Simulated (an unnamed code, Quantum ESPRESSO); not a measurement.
# Be2C (Fm-3m): converging a phonon run, part 2 of 5

Which settings are enough for the phonons of Be2C (Fm-3m)?

Quantum ESPRESSO 7.5; DFT LDA, scalar-relativistic, plane waves, GBRV ultrasoft pseudopotentials.

So far. Step 2 (A first look): A gap of 1.2 eV opens on this mesh, so the crystal is taken as an insulator; the start stands at -8.5 GPa. Step 4 (Self-consistent run for the response): The cell stands at -0.055 GPa, close enough for phonons. The relaxed cell has a = 4.269 Å (conventional setting).

The database entry behind the starting cell differs from later determinations by our own check (0.1 to 0.3 % short, probably kX units), so it need not match the best structure at ambient conditions.

**5. Zone-centre response**

At q = 0 one unit cell holds all displacements; symmetry groups them into irreducible representations that are solved one by one. The response to a field gives ε∞ and the Born charges, which polar modes need.

Input file ph.in:

```
phonons
&INPUTPH
  prefix = 'x'
  outdir = './tmp'
  fildyn = 'g.dyn'
  tr2_ph = 1.0d-18
  epsil  = .true.
/
0.000000000 0.000000000 0.000000000
```

Started as:

```sh
$ OMP_NUM_THREADS=1 mpirun -n 4 ph.x -nk 4 -in ph.in > ph.out
```

Output:

```text
[banners, grids, parts of the stress and lines that vanish by symmetry left out]
[banner, memory and clock lines left out]
Program PHONON v.7.5

     ./tmp/x.save/

     IMPORTANT: XC functional enforced from input :
     Exchange-correlation= PZ
                           (   1   1   0   0   0   0   0)
     Any further DFT definition will be discarded
     Please, verify this is what you really want

     G-vector sticks info

     Reading collected, re-writing distributed wavefunctions in ./tmp/

     Number and degeneracy of irreps per q-point
       N         xq(1)         xq(2)         xq(3)   N irreps
       1   0.000000000   0.000000000   0.000000000       3
        3   3   3

     Calculation of q =    0.0000000   0.0000000   0.0000000

     phonons

     bravais-lattice index     =            0
     lattice parameter (alat)  =       5.7050  a.u.
     unit-cell volume          =     131.2986 (a.u.)^3
     number of atoms/cell      =            3
     number of atomic types    =            2
     kinetic-energy cut-off    =      45.0000  Ry
     charge density cut-off    =     270.0000  Ry
     convergence threshold     =      1.0E-18
     beta                      =       0.7000
     number of iterations used =            4
     Exchange-correlation= PZ
                           (   1   1   0   0   0   0   0)

     celldm(1)=    5.70504  celldm(2)=    0.00000  celldm(3)=    0.00000
     celldm(4)=    0.00000  celldm(5)=    0.00000  celldm(6)=    0.00000

     crystal axes: (cart. coord. in units of alat)
               a(1) = ( -0.7071  0.0000  0.7071 )
               a(2) = (  0.0000  0.7071  0.7071 )
               a(3) = ( -0.7071  0.7071  0.0000 )

     reciprocal axes: (cart. coord. in units 2 pi/alat)
               b(1) = ( -0.7071 -0.7071  0.7071 )
               b(2) = (  0.7071  0.7071  0.7071 )
               b(3) = ( -0.7071  0.7071 -0.7071 )

     Atoms inside the unit cell:

     Cartesian axes

     site n.  atom      mass           positions (alat units)
        1  Be      9.0122   tau(    1) = (   -1.06066    1.06066    1.06066  )
        2  Be      9.0122   tau(    2) = (   -0.35355    0.35355    0.35355  )
        3  C      12.0110   tau(    3) = (    0.00000    0.00000    0.00000  )

     Computing dynamical matrix for
                    q = (   0.0000000   0.0000000   0.0000000 )

     49 Sym.Ops. (with q -> -q+G )

     G cutoff =  222.5977  (   9841 G-vectors)     FFT grid: ( 30, 30, 30)
     G cutoff =  148.3985  (   5329 G-vectors)  smooth grid: ( 25, 25, 25)
     number of k points=    72
                       cart. coord. in units 2pi/alat
        k(    1) = (   0.0000000   0.0000000   0.0000000), wk =   0.0011574
        k(    2) = (  -0.0589256   0.0589256  -0.0589256), wk =   0.0092593
        k(    3) = (  -0.1178511   0.1178511  -0.1178511), wk =   0.0092593
        [... further k-points left out ...]

     PseudoPot. # 1 for Be read from file:
     ./pseudo/Be.upf
     Pseudo is Ultrasoft, Zval =  4.0
     Using radial grid of  769 points,  6 beta functions with:
                l(1) =   0
                l(2) =   0
                l(3) =   0
                l(4) =   1
                l(5) =   1
                l(6) =   2
     Q(r) pseudized with 10 coefficients,  rinner =    1.000   1.000   1.000
                                                       1.000   1.000

     PseudoPot. # 2 for C  read from file:
     ./pseudo/C.upf
     Pseudo is Ultrasoft + core correction, Zval =  4.0
     Using radial grid of  721 points,  4 beta functions with:
                l(1) =   0
                l(2) =   0
                l(3) =   1
                l(4) =   1
     Q(r) pseudized with  8 coefficients,  rinner =    1.100   1.100   1.100

     Mode symmetry, O_h (m-3m)  point group:

     Electric field:
     Dielectric constant
     Born effective charges as d Force / d E

     Atomic displacements:
     There are    3 irreducible representations

     Representation     1      3 modes -  To be done

     Representation     2      3 modes -  To be done

     Representation     3      3 modes -  To be done

     Alpha used in Ewald sum =   2.7000

     Electric Fields Calculation

      thresh= 1.000E-02 alpha_mix =  0.700 |ddv_scf|^2 =  1.497E-07

      thresh= 3.870E-05 alpha_mix =  0.700 |ddv_scf|^2 =  1.096E-09

      thresh= 3.311E-06 alpha_mix =  0.700 |ddv_scf|^2 =  5.266E-11

      thresh= 7.256E-07 alpha_mix =  0.700 |ddv_scf|^2 =  1.858E-13

      thresh= 4.310E-08 alpha_mix =  0.700 |ddv_scf|^2 =  1.526E-15

      thresh= 3.906E-09 alpha_mix =  0.700 |ddv_scf|^2 =  2.214E-18

      thresh= 1.488E-10 alpha_mix =  0.700 |ddv_scf|^2 =  6.107E-20

     End of electric fields calculation

          Dielectric constant in cartesian axis

          (       6.853105187       0.000000000      -0.000000000 )
          (      -0.000000000       6.853105187       0.000000000 )
          (      -0.000000000       0.000000000       6.853105187 )

          Effective charges (d Force / dE) in cartesian axis without acoustic sum rule applied (asr)

           atom    1  Be    Mean Z*:        1.53533
      Ex  (        1.53533       -0.00000       -0.00000 )
      Ey  (       -0.00000        1.53533        0.00000 )
      Ez  (        0.00000        0.00000        1.53533 )
           atom    2  Be    Mean Z*:        1.53533
      Ex  (        1.53533       -0.00000        0.00000 )
      Ey  (        0.00000        1.53533        0.00000 )
      Ez  (       -0.00000        0.00000        1.53533 )
           atom    3  C     Mean Z*:       -3.04087
      Ex  (       -3.04087       -0.00000        0.00000 )
      Ey  (       -0.00000       -3.04087        0.00000 )
      Ez  (       -0.00000        0.00000       -3.04087 )

          Effective charges Sum: Mean:        0.02979
              0.02979       -0.00000       -0.00000
             -0.00000        0.02979        0.00000
              0.00000        0.00000        0.02979

          Effective charges (d Force / dE) in cartesian axis with asr applied:
           atom    1  Be    Mean Z*:        1.52540
      E*x (        1.52540        0.00000       -0.00000 )
      E*y (       -0.00000        1.52540       -0.00000 )
      E*z (        0.00000        0.00000        1.52540 )
           atom    2  Be    Mean Z*:        1.52540
      E*x (        1.52540        0.00000       -0.00000 )
      E*y (        0.00000        1.52540       -0.00000 )
      E*z (       -0.00000       -0.00000        1.52540 )
           atom    3  C     Mean Z*:       -3.05080
      E*x (       -3.05080       -0.00000        0.00000 )
      E*y (       -0.00000       -3.05080        0.00000 )
      E*z (       -0.00000        0.00000       -3.05080 )

     Representation #   1 modes #   1   2   3

     Self-consistent Calculation

      thresh= 1.000E-02 alpha_mix =  0.700 |ddv_scf|^2 =  8.983E-07

      thresh= 9.478E-05 alpha_mix =  0.700 |ddv_scf|^2 =  1.188E-08

      thresh= 1.090E-05 alpha_mix =  0.700 |ddv_scf|^2 =  4.200E-10

      thresh= 2.049E-06 alpha_mix =  0.700 |ddv_scf|^2 =  3.994E-13

      thresh= 6.320E-08 alpha_mix =  0.700 |ddv_scf|^2 =  5.618E-16

      thresh= 2.370E-09 alpha_mix =  0.700 |ddv_scf|^2 =  2.864E-17

      thresh= 5.352E-10 alpha_mix =  0.700 |ddv_scf|^2 =  1.802E-20

     End of self-consistent calculation

     Convergence has been achieved

     Representation #   2 modes #   4   5   6

     Self-consistent Calculation

[...]
End of self-consistent calculation

     Convergence has been achieved

     Representation #   3 modes #   7   8   9

     Self-consistent Calculation

[...]
thresh= 6.950E-05 alpha_mix =  0.700 |ddv_scf|^2 =  1.653E-08

      thresh= 1.286E-05 alpha_mix =  0.700 |ddv_scf|^2 =  2.861E-10

      thresh= 1.692E-06 alpha_mix =  0.700 |ddv_scf|^2 =  7.373E-12

      thresh= 2.715E-07 alpha_mix =  0.700 |ddv_scf|^2 =  1.788E-14

      thresh= 1.337E-08 alpha_mix =  0.700 |ddv_scf|^2 =  3.061E-17

      thresh= 5.532E-10 alpha_mix =  0.700 |ddv_scf|^2 =  2.423E-18

      thresh= 1.557E-10 alpha_mix =  0.700 |ddv_scf|^2 =  4.831E-21

     End of self-consistent calculation

     Convergence has been achieved

     Number of q in the star =    1
     List of q in the star:
          1   0.000000000   0.000000000   0.000000000

          Dielectric constant in cartesian axis

          (       6.853105187       0.000000000      -0.000000000 )
          (      -0.000000000       6.853105187       0.000000000 )
          (      -0.000000000       0.000000000       6.853105187 )

          Effective charges (d Force / dE) in cartesian axis without acoustic sum rule applied (asr)

           atom    1  Be    Mean Z*:        1.53533
      Ex  (        1.53533       -0.00000       -0.00000 )
      Ey  (       -0.00000        1.53533        0.00000 )
      Ez  (        0.00000        0.00000        1.53533 )
           atom    2  Be    Mean Z*:        1.53533
      Ex  (        1.53533       -0.00000        0.00000 )
      Ey  (        0.00000        1.53533        0.00000 )
      Ez  (       -0.00000        0.00000        1.53533 )
           atom    3  C     Mean Z*:       -3.04087
      Ex  (       -3.04087       -0.00000        0.00000 )
      Ey  (       -0.00000       -3.04087        0.00000 )
      Ez  (       -0.00000        0.00000       -3.04087 )

          Effective charges Sum: Mean:        0.02979
              0.02979       -0.00000       -0.00000
             -0.00000        0.02979        0.00000
              0.00000        0.00000        0.02979

          Effective charges (d Force / dE) in cartesian axis with asr applied:
           atom    1  Be    Mean Z*:        1.52540
      E*x (        1.52540        0.00000       -0.00000 )
      E*y (       -0.00000        1.52540       -0.00000 )
      E*z (        0.00000        0.00000        1.52540 )
           atom    2  Be    Mean Z*:        1.52540
      E*x (        1.52540        0.00000       -0.00000 )
      E*y (        0.00000        1.52540       -0.00000 )
      E*z (       -0.00000       -0.00000        1.52540 )
           atom    3  C     Mean Z*:       -3.05080
      E*x (       -3.05080       -0.00000        0.00000 )
      E*y (       -0.00000       -3.05080        0.00000 )
      E*z (       -0.00000        0.00000       -3.05080 )

     Diagonalizing the dynamical matrix

     q = (    0.000000000   0.000000000   0.000000000 )

 **************************************************************************
     freq (    1) =       0.419884 [THz] =      14.005815 [cm-1]
     freq (    2) =       0.419884 [THz] =      14.005815 [cm-1]
     freq (    3) =       0.419884 [THz] =      14.005815 [cm-1]
     freq (    4) =      20.251209 [THz] =     675.507616 [cm-1]
     freq (    5) =      20.251209 [THz] =     675.507616 [cm-1]
     freq (    6) =      20.251209 [THz] =     675.507616 [cm-1]
     freq (    7) =      21.678498 [THz] =     723.116867 [cm-1]
     freq (    8) =      21.678498 [THz] =     723.116867 [cm-1]
     freq (    9) =      21.678498 [THz] =     723.116867 [cm-1]
 **************************************************************************

     Mode symmetry, O_h (m-3m)  point group:

     freq (   1-   3) =         14.0  [cm-1]   --> T_1u G_15  G_4- I
     freq (   4-   6) =        675.5  [cm-1]   --> T_1u G_15  G_4- I
     freq (   7-   9) =        723.1  [cm-1]   --> T_2g G_25' G_5+ R
```

Numbers from this step:

* miss of the charge sum rule: 0.02979 e
* largest acoustic frequency at the zone centre before the sum rule: 14.01 cm⁻¹
* highest optical zone-centre mode (no LO-TO term): 723.1 cm⁻¹
* lowest optical zone-centre mode: 675.5 cm⁻¹
* mean high-frequency dielectric constant: 6.853
* largest Born charge in size (third of the trace): 3.041 e

Born charge (rows field, columns displacement), before the sum rule (e), principal values of the symmetric part by kind of site:

```csv
atom,atoms with these values,low,middle,high,mean
Be1,2,1.54,1.54,1.54,1.54
C3,1,-3.04,-3.04,-3.04,-3.04
```

In full for Be1:

```
1.54 0.00 0.00
0.00 1.54 0.00
0.00 0.00 1.54
```

High-frequency dielectric tensor:

```
6.85 0.00 0.00
0.00 6.85 0.00
0.00 0.00 6.85
```

The acoustic modes at Γ come out as far as 14.0 cm⁻¹ from zero, where they should vanish, a sizeable error of basis and grid; the Born charges miss their sum rule by 0.030 e, which is fair.

**6. Modes with the sum rule**

A rigid shift of the crystal must cost nothing, but grids and finite bases break this; the acoustic sum rule is imposed before the matrix is diagonalised again. With Born charges the intensities follow, and the static dielectric tensor.

Input file dynmat.in:

```
&INPUT
  fildyn = 'g.dyn'
  asr    = 'simple'
  fileig = 'dynmat.eig'
  lperm  = .true.
/
```

Started as:

```sh
$ dynmat.x -in dynmat.in > dynmat.out
```

Output:

```text
[banner, memory and clock lines left out]
Program DYNMAT v.7.5

     Reading Dynamical Matrix from file g.dyn
     ...Force constants read
     ...epsilon and Z* read
     A direction for q was not specified:TO-LO splitting will be absent

     Polarizability (A^3 units)
     multiply by 0.338864 for Clausius-Mossotti correction
         9.062332   -0.000000   -0.000000
         0.000000    9.062332    0.000000
        -0.000000    0.000000    9.062332

     IR activities are in (D/A)^2/amu units

# mode   [cm-1]    [THz]      IR
    1     -0.00   -0.0000    0.0000
    2     -0.00   -0.0000    0.0000
    3      0.00    0.0000    0.0000
    4    675.42   20.2486   29.7914
    5    675.42   20.2486   29.7914
    6    675.42   20.2486   29.7914
    7    722.87   21.6712    0.0000
    8    722.87   21.6712    0.0000
    9    722.87   21.6712    0.0000

Electronic dielectric permittivity tensor (relative, adimensional)
         6.853105   -0.000000   -0.000000
         0.000000    6.853105    0.000000
        -0.000000    0.000000    6.853105

 ... with zone-center polar mode contributions
        14.011762    0.000000   -0.000000
         0.000000   14.011762   -0.000000
        -0.000000   -0.000000   14.011762

[end of the log left out, with the tail of the file of modes that dynmat.x writes under the same name]
```

Numbers from this step:

```yaml
highest_optical_zone_centre_mode_no_lo_to_term: 722.9 cm⁻¹
lowest_optical_zone_centre_mode: 675.4 cm⁻¹
mean_static_dielectric_constant: 14.01
```

Unit eigenvectors of the mass-weighted matrix after the sum rule; no LO-TO term. The modes at Γ (shares of kinetic energy by element, %):

```csv
mode,frequency (cm⁻¹),symmetry,Be %,C %
1,0.0,acoustic,60,40
2,0.0,acoustic,60,40
3,0.0,acoustic,60,40
4,675.4,T1u,40,60
5,675.4,T1u,40,60
6,675.4,T1u,40,60
7,722.9,T2g,100,0
8,722.9,T2g,100,0
9,722.9,T2g,100,0
```

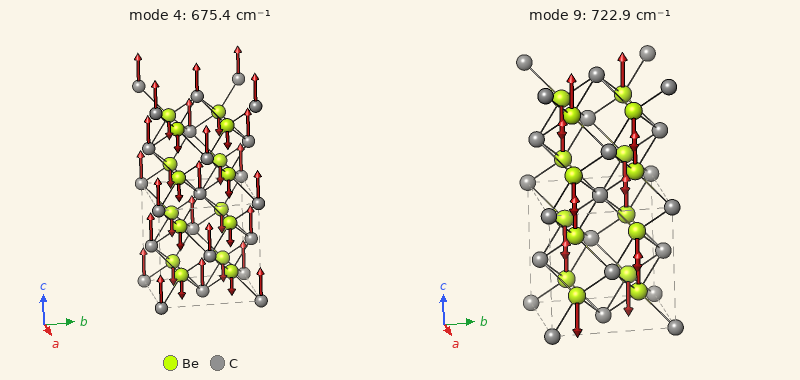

Displacement patterns of modes 4 and 9 at Γ; arrows are exaggerated. 1×1×2 conventional cells are drawn. Some periodic images of atoms are drawn too.

Degenerate modes summed, no LO-TO term. Infrared lines, with heights relative to the strongest:

```csv
position (cm⁻¹),lines merged,label,"IR intensity, relative"
675,3,T1u,100
723,3,T2g,0.0
```

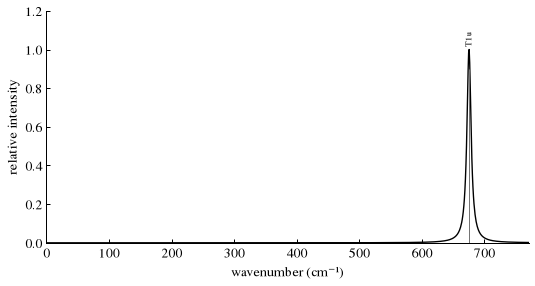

The infrared spectrum, broadened with Lorentzians of width 8 cm⁻¹; bars mark the lines.

Static dielectric tensor (ions relaxed, fixed cell):

```
14.01  0.00  0.00
 0.00 14.01  0.00
 0.00  0.00 14.01
```

The rule moves no optical mode by more than 0.3 cm⁻¹.

**7. Modes along a direction of q (1 0 0)**

A longitudinal polar mode sets up a macroscopic field that stiffens it; the term hangs on the direction from which q goes to zero.

Input file dynmat.in:

```
&INPUT
  fildyn = 'g.dyn'
  asr    = 'simple'
  fileig = 'dynmat.eig'
  q(1)   = 1.0
  q(2)   = 0.0
  q(3)   = 0.0
/
```

Started as:

```sh
$ dynmat.x -in dynmat.in > dynmat.out
```

Output:

```text
[banner, memory and clock lines left out]
Program DYNMAT v.7.5

     Reading Dynamical Matrix from file g.dyn
     ...Force constants read
     ...epsilon and Z* read

     Polarizability (A^3 units)
     multiply by 0.338864 for Clausius-Mossotti correction
         9.062332   -0.000000   -0.000000
         0.000000    9.062332    0.000000
        -0.000000    0.000000    9.062332

     IR activities are in (D/A)^2/amu units

# mode   [cm-1]    [THz]      IR
    1     -0.00   -0.0000    0.0000
    2     -0.00   -0.0000    0.0000
    3      0.00    0.0000    0.0000
    4    675.42   20.2486   29.7914
    5    675.42   20.2486   29.7914
    6    722.87   21.6712    0.0000
    7    722.87   21.6712    0.0000
    8    722.87   21.6712    0.0000
    9    965.78   28.9533   29.7914

[end of the log left out, with the tail of the file of modes that dynmat.x writes under the same name]
```

This step gave:

```
highest mode moved by the LO-TO term : 965.8 cm⁻¹
```

Zone-centre frequencies as printed; negative means imaginary. Modes:

```csv
mode,frequency (cm⁻¹)
1,0
2,0
3,0
4,675.4
5,675.4
6,722.9
7,722.9
8,722.9
9,965.8
```

The field moves one mode, from 675 to 966 cm⁻¹; the others stay.

**8. Ground state, ecutrho 180 Ry**

The density cutoff sets the real-space grid. Four times the wave cutoff is exact for the density of norm-conserving files; finer grids help exchange and correlation, core corrections and augmentation charges.

Input file scf.in:

```
&CONTROL
  calculation = 'scf'
  prefix      = 'x'
  outdir      = './tmp'
  pseudo_dir  = './pseudo'
  tprnfor     = .true.
  tstress     = .true.
/
&SYSTEM
  ibrav       = 0
  nat         = 3
  ntyp        = 2
  ecutwfc     = 45.0
  occupations = 'fixed'
  nbnd        = 8
/
&ELECTRONS
  conv_thr         = 1.0d-12
  mixing_beta      = 0.7
  electron_maxstep = 100
/
ATOMIC_SPECIES
 Be      9.0122  Be.upf
 C      12.0110  C.upf
CELL_PARAMETERS angstrom
    -2.134737624    0.000000000    2.134737624
     0.000000000    2.134737624    2.134737624
    -2.134737624    2.134737624    0.000000000
ATOMIC_POSITIONS crystal
 Be     0.750000000   0.750000000   0.750000000
 Be     0.250000000   0.250000000   0.250000000
 C      0.000000000   0.000000000   0.000000000
K_POINTS automatic
 12 12 12 0 0 0
```

Started as:

```sh
$ OMP_NUM_THREADS=1 mpirun -n 4 pw.x -nk 4 -in scf.in > scf.out
```

Output:

```text
[banners, grids, parts of the stress and lines that vanish by symmetry left out]
[banner, memory and clock lines left out]
Program PWSCF v.7.5

[...]
kinetic-energy cutoff     =      45.0000  Ry
     charge density cutoff     =     180.0000  Ry
     scf convergence threshold =      1.0E-12
[...]
Exchange-correlation= SLA  PZ   NOGX NOGC
                           (   1   1   0   0   0   0   0)
[...]
48 Sym. Ops., with inversion, found
[...]
number of k points=    72
[...]
End of self-consistent calculation
[...]
highest occupied, lowest unoccupied level (ev):    10.3365   11.5409
!    total energy              =     -67.58314748 Ry
[...]
convergence has been achieved in  14 iterations
[...]
atom    1 type  1   force =    -0.00000000   -0.00000000   -0.00000000
     atom    2 type  1   force =     0.00000000    0.00000000    0.00000000
     atom    3 type  2   force =     0.00000000    0.00000000   -0.00000000
     Total force =     0.000000     Total SCF correction =     0.000000
[...]
total   stress  (Ry/bohr**3)                   (kbar)     P=       -0.48
[...]
XML data file, charge density, pseudopotentials, collected wavefunctions
```

(Continued in part 3 of 5.)

[Host names and launcher messages were left out of these logs when they were recorded.]

[Logs are printed without paths, hosts, clocks, repeated set-up lines and the standing remarks that a program may print on its own settings, such as how far it seeks lower states.]

[Hosts, paths, dates, database ids (printed as entryN), source tags and the programs' standing remarks are cut or masked in the printed files.]
